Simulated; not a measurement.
Run report: CaTiSe3, single-point calculation

The run: single-point calculation of CaTiSe3 (5 atoms in the cell). Method and program: DFT r2SCAN, scalar-relativistic, plane waves, PAW, no spin polarisation.

The structure was made by swapping elements on the sites of another compound; it need not be a known phase. It belongs to a series of runs on one base structure; here: band edges sought over the zone. Figures and captions count atoms from 1; the log counts them from 0 in places.

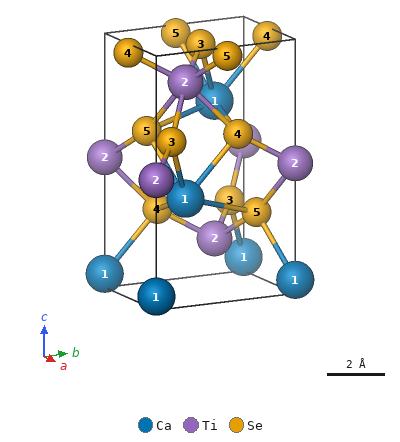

Fig. 1: The structure (ball-and-stick view of the cell 3 times as large as that of the calculation, set on its symmetry axes, seen at an oblique angle; atoms are numbered from 1 in the order of the input).

**The input**
```yaml
crystal:
  lattice:
    - [3.5047178772, 2.0234498098, 3.0346889594]
    - [-3.5047178772, 2.0234498098, 3.0346889594]
    - [0.0, -4.0468996197, 3.0346889594]
  atoms:
    - { symbol: Ca, position: [0.0536851046, 0.0536851046, 0.0536851046] }
    - { symbol: Ti, position: [0.511740561, 0.511740561, 0.511740561] }
    - { symbol: Se, position: [0.4619075344, 0.9818602656, 0.4619075344] }
    - { symbol: Se, position: [0.4619075344, 0.4619075344, 0.9818602656] }
    - { symbol: Se, position: [0.9818602656, 0.4619075344, 0.4619075344] }
basis:
  ecutwfc: 500
kpoints:
  mp_grid: { grid: [6, 6, 6] }
  band_path: { path: [VBM, CBM], npoints: 2 }
hamiltonian:
  xc: r2scan
scf:
  occupations: { method: gaussian, width: 0.01 }
output:
  forces: true
  stress: true
  eigenvalues: true
checkpoint:
  read: start.run
  write: ck
  compress: false
  write_wavefunctions: false
  write_every: 100000
```

Launched with:
```bash
dft run input.yaml --threads 1 --pin off --max-ram 2560MiB --backend cpu --events-out ev --progress --plain --runs-dir out
```

**The program's output**
```
Engine: dft, x86_64-unknown-linux-gnu
Pseudopotentials: kind: paw
Pseudopotential: Ca, paw, valence charge 10, recommended cutoff 500 eV (meta_gga), Ca.paw
Pseudopotential: Ti, paw, valence charge 12, recommended cutoff 500 eV (meta_gga), Ti.paw
Pseudopotential: Se, paw, valence charge 16, recommended cutoff 500 eV (meta_gga), Se.paw
Functional definition: r2SCAN
  parameter k0 = 0.174
  parameter k1 = 0.065
  parameter a1 = 4.9479
  exchange = r2scan_x(k0 = k0, k1 = k1, a1 = a1)
  correlation = r2scan_c
Crystal: 5 atoms, lattice volume = 129.125 Å³
Basis set: ecut = 500 eV, 3293 PW (Γ), exchange–correlation on 160×160×160 points (64 copies of the dense FFT grid, shifted against one another)
Bands: 42, of which v1, the nominal top of the filled ones, is band 35 counted from 1 (34 counted from 0)
Symmetry: 6 space group operations
Space group: R3m (ITA 160), of the structure as read, at distance tolerance 5.1e-5 Å
k-points: 32 of 216 (time reversal used)
Non-local potential: Ca, projectors of the file, l = 0: 3, l = 1: 2, l = 2: 2
Non-local potential: Ti, projectors of the file, l = 0: 3, l = 1: 2, l = 2: 3, l = 3: 1
Non-local potential: Se, projectors of the file, l = 0: 2, l = 1: 2, l = 2: 3, l = 3: 1
PAW form: soft (Blöchl's): semilocal exchange-correlation on the pseudo side does not see the compensation charge
PAW frozen core: Ca, regenerated for the run's functional (the file was generated under x = pbe(κ = 0.804, μ = 0.2195149727645171), c = pbe(β = 0.06672455060314922))
PAW frozen core: Ti, regenerated for the run's functional (the file was generated under x = pbe(κ = 0.804, μ = 0.2195149727645171), c = pbe(β = 0.06672455060314922))
PAW frozen core: Se, regenerated for the run's functional (the file was generated under x = pbe(κ = 0.804, μ = 0.2195149727645171), c = pbe(β = 0.06672455060314922))
PAW one-centre angular grid: Ca, 302 points (default); XC on 160 Gauss nodes
PAW one-centre angular grid: Ti, 590 points (default); XC on 160 Gauss nodes
PAW one-centre angular grid: Se, 590 points (default); XC on 160 Gauss nodes
Initial density: read from a saved state, or passed on in memory by an earlier SCF of this step, an earlier step, the calling program or the single point that the run made first
Initial wavefunctions: pseudopotential atomic-orbital guess
Functional: x = r2scan, c = r2scan; τ floored in thin density (d = 2e-4 eV/Å³)
iter 1 solved again at ethr=5.98e-8 eV; its pass at ethr=3.10e-3 eV (dr2=4.19e-5 eV) is discarded
SCF iter   1: F=—  HF=-20767.287981 eV  |F-HF|=—  |Δ(HF+E_count)|=         —  Δρ=4.47e-7  dr2=2.10e-10  dr2_τ=2.73e-11  ethr=5.98e-8  ⟨swp⟩=3.1  Hψ=8912  notcnv=0
eigensolver tolerance schedule: the retry pair's looser diagonalisation over-reported the residual by 199513.26 of it (diagonalisation noise at an unbounded share of the residual, at the tolerance the schedule requests for it); recorded, not acted on — ethr = c·dr2/N_el stays at c = 1.0e-1
preconditioner: auto → Resta (q_TF=auto, 2.464 Å⁻¹)  ε∞=5.5  [insulator: Δε(μ)=0.158 eV  Ē_g=7.522 eV  σ=0.010 eV  W_gap=1.00  n_scr=26 (ndim 8)  ℏωp=16.0 eV  f_vac=0.090  D(μ)=0.00/eV (n_scr^D=0)  ε∞_Penn≈5.5]
SCF iter   2: F=-20767.287981 eV  HF=-20767.287981 eV  |F-HF|=2.91e-11  |Δ(HF+E_count)|=   3.35e-8  Δρ=2.72e-7  dr2=1.35e-10  dr2_τ=1.09e-11  ethr=1.00e-12  ⟨swp⟩=5.4  Hψ=5178  notcnv=0
SCF 1 converged in 2 iterations: F = -20767.287981 eV  dr2 = 1.35e-10
  greatest PAW one-centre occupation: 1.000 electrons in one spin orbital (limit 2), on the Ti atom at site 1 (counted from 0), in its partial waves of l = 1
NSCF: frozen V_eff on 32 k-points
NSCF: frozen V_eff on 32 k-points
NSCF: frozen V_eff on 32 k-points
NSCF: frozen V_eff on 32 k-points
NSCF: frozen V_eff on 32 k-points
NSCF: frozen V_eff on 5 k-points
NSCF: frozen V_eff on 23 k-points
NSCF: frozen V_eff on 13 k-points
NSCF: frozen V_eff on 23 k-points
NSCF: frozen V_eff on 12 k-points
NSCF: frozen V_eff on 15 k-points
NSCF: frozen V_eff on 14 k-points
NSCF: frozen V_eff on 14 k-points
NSCF: frozen V_eff on 5 k-points
NSCF: frozen V_eff on 10 k-points
NSCF: frozen V_eff on 4 k-points
NSCF: frozen V_eff on 5 k-points
NSCF: frozen V_eff on 3 k-points
SCF converged after 2 iterations
Free energy (F): -20767.287981 eV
Harris-Foulkes:  -20767.287981 eV  (|F-HF|=2.91e-11)
Internal energy: -20767.287981 eV  (E = F + TS)
E sigma→0 (E₀):  -20767.287981 eV
Fermi energy:    8.173809 eV
--- Per-component energies (eV) ---
  E_band       = -1577.650897
  E_kinetic    = 907.833743
  E_local      = -9893.494337  (includes V_loc(G=0)·N_el)
  E_nonlocal   = -1719.425847
  E_hartree    = 4676.958410
  E_xc         = -526.994865
  E_vxc        = -647.167186  (∫ρ·V_xc dr)
  E_paw        = -7692.815137  (= ΣΔE_a)
  E_vpaw       = 384.066403  (= ΣTr[D̂ρ^β])
  E_aug_tail   = -0.000540  (compensation charges beyond the density's cutoff)
  E_vtau       = 36.619593  (kinetic-family band-sum trace: ∫τ·v_τ [+ j·A + Jᵃ·Aᵃ] dr)
  E_ewald      = -6513.580974
  E_core_change = -5.768433  (= ΣΔE_core)
  E_smearing   = -0.000000  (= −TS)
  E_closure    = -0.000000  (closes the sum)
  Σ components = -20767.287981   (vs F -20767.287981, Δ=0.00e0)
--- Forces (eV/Å), atoms counted from 1 ---
  atom   1  Ca     0.00000000    -0.00000000     0.00136365
  atom   2  Ti     0.00000000     0.00000000    -0.00231638
  atom   3  Se    -0.00114533     0.00066126     0.00031687
  atom   4  Se     0.00000000    -0.00132252     0.00031687
  atom   5  Se     0.00114533     0.00066126     0.00031687
  max |Σ_I F_I| component: 2.11e-6 eV/Å
--- Stress (GPa, compression-positive) ---
        0.007896       0.000000       0.000000
        0.000000       0.007896       0.000000
        0.000000       0.000000       0.006975
  P = ⅓ Tr σ = 0.0076 GPa (0.076 kbar)
--- Band table (eV; the first three rows and the last of 32) ---
  k-point 0: bands = ["-52.5459", "-40.0510", "-40.0510", "-40.0500", "-40.0293", "-40.0293", "-40.0268", "-40.0265", "-40.0237", "-40.0237", "-39.9947", "-39.9944", "-39.9944", "-39.9930", "-39.9930", "-39.9916", "-35.6533", "-27.7558", "-27.7195", "-27.7195", "-15.7496", "-15.7366", "-15.7366", "-6.2070", "-4.6774", "-4.6774", "3.4150", "3.7660", "3.7660", "5.7576", "5.7576", "6.3233", "6.8461", "6.8461", "6.8532", "8.4111", "8.4111", "8.8145", "9.3968", "9.3968", "9.9141", "11.0762"]
  k-point 1: bands = ["-52.5459", "-40.0514", "-40.0510", "-40.0499", "-40.0293", "-40.0291", "-40.0269", "-40.0263", "-40.0239", "-40.0238", "-39.9947", "-39.9944", "-39.9944", "-39.9930", "-39.9929", "-39.9916", "-35.6533", "-27.7558", "-27.7195", "-27.7194", "-15.7502", "-15.7375", "-15.7364", "-6.1196", "-4.7416", "-4.6731", "3.4342", "3.7492", "3.8407", "5.6148", "5.6295", "6.1031", "6.3964", "6.6502", "6.8996", "8.2610", "8.7239", "8.7337", "9.4288", "9.8282", "10.3245", "11.0518"]
  k-point 2: bands = ["-52.5458", "-40.0520", "-40.0510", "-40.0498", "-40.0292", "-40.0287", "-40.0273", "-40.0260", "-40.0243", "-40.0238", "-39.9947", "-39.9944", "-39.9944", "-39.9930", "-39.9927", "-39.9918", "-35.6533", "-27.7558", "-27.7195", "-27.7193", "-15.7516", "-15.7389", "-15.7359", "-5.9041", "-4.9127", "-4.6643", "3.4482", "3.8825", "4.0396", "5.1974", "5.3470", "5.5350", "5.8350", "6.3160", "6.8572", "8.4648", "8.8719", "9.1782", "9.4730", "9.9797", "11.1443", "11.2873"]
  k-point 31: bands = ["-52.5455", "-40.0520", "-40.0520", "-40.0514", "-40.0286", "-40.0286", "-40.0276", "-40.0254", "-40.0245", "-40.0245", "-39.9950", "-39.9942", "-39.9942", "-39.9926", "-39.9926", "-39.9921", "-35.6530", "-27.7559", "-27.7193", "-27.7193", "-15.7549", "-15.7401", "-15.7401", "-5.1476", "-4.8905", "-4.8905", "1.9109", "3.4672", "3.5463", "3.5463", "4.4800", "4.4800", "7.6564", "7.6564", "8.0952", "8.8449", "9.2049", "9.2049", "10.2595", "11.4462", "11.4462", "11.4984"]
```

**Key numbers**

| quantity | value |
| --- | --- |
| outcome | converged |
| space group (tolerance 0.01 Å) | R3m (160) |
| electrons treated | 70 |
| free energy | −20767.2880 eV |
| Fermi energy | 8.174 eV |
| gap on the k-point mesh | 0.16 eV |
| gap on the band path | 0.15 eV |
| pressure | 0.01 GPa |
| largest force (length of the vector) | 0.002 eV/Å |
| hardware | 1 thread of Intel Xeon @ 2.90GHz (Ice Lake), 192 GiB of memory available, shared host |
| wall time | 1.7 min |
| peak memory | 0.72 GiB |
